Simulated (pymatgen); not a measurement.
# VSbO₄ in two crystal structures

VSbO₄ is shown here in two structures: monoclinic Cm with a = 9.011 Å, b = 6.521 Å, c = 6.220 Å and β = 133.6°, and orthorhombic Cmmm with a = 6.535 Å, b = 6.689 Å and c = 3.155 Å; both cells were computed by DFT. Both X-ray powder patterns were calculated from the crystal structure from 10° to 45° for Cu Kα₁ radiation (1.5406 Å) (kinematic theory, neutral, spherical atoms, the atoms at rest). Lines under 1 % of the strongest are left out.

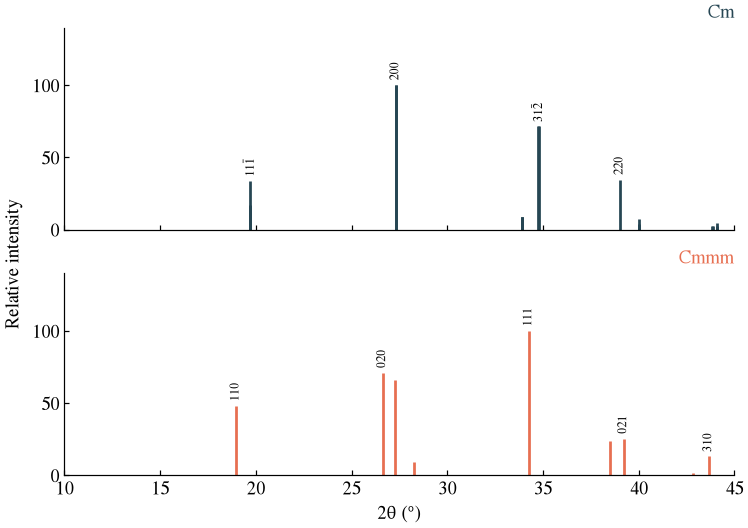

A line at 19.71° (34 %) points to Cm: Cmmm has none within 0.6° of it. A line at 26.63° (71 %) points to Cmmm: Cm has none within 0.6° of it. The Cm form takes 11.0 Å³ an atom, the Cmmm form 11.5 Å³. The simulation doesn't tell which of the two is stable.

Wall times of the underlying runs (pymatgen, X-ray powder pattern, VSbO4): 2 runs, 0.94 to 0.95 s each, on 1 thread of Intel Xeon 6975P-C (Granite Rapids), shared host.
